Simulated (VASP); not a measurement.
# The band structure of SnTe, by element

SnTe in the cubic space group Fm3̄m, a = 6.320 Å. Calculated in VASP with the TB-mBJ functional and spin–orbit coupling (a plane-wave cutoff of 350 eV and 6 × 6 × 6 k-points). The size of the dots shows how much of each state lies on each element, as shares of the weight projected on atoms.

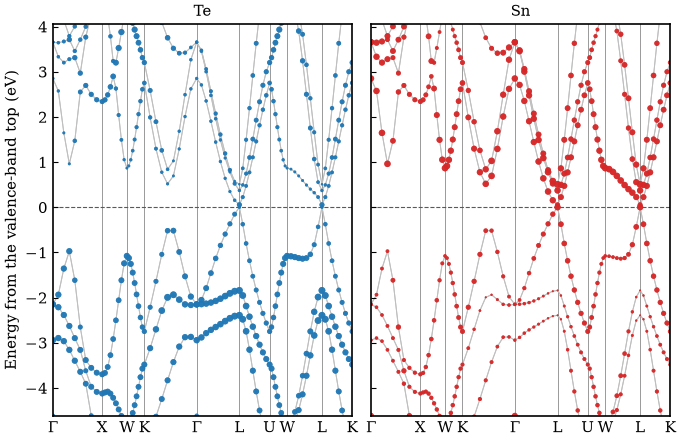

At the valence-band top, at L, 79 % of the weight lies on Sn and 21 % on Te. At the conduction-band bottom, at L, 51 % of the weight lies on Te and 49 % on Sn. Both band edges lie at L on this path. The smallest gap on the path, 0.05 eV, is a vertical one to within 0.01 eV.

The run (VASP, SCF and bands, TB-mBJ, spin-orbit, SnTe, 2 atoms, k-mesh 6×6×6, cutoff 350 eV) took 53 s on 4 MPI ranks of Intel Xeon 6975P-C (Granite Rapids), shared host.
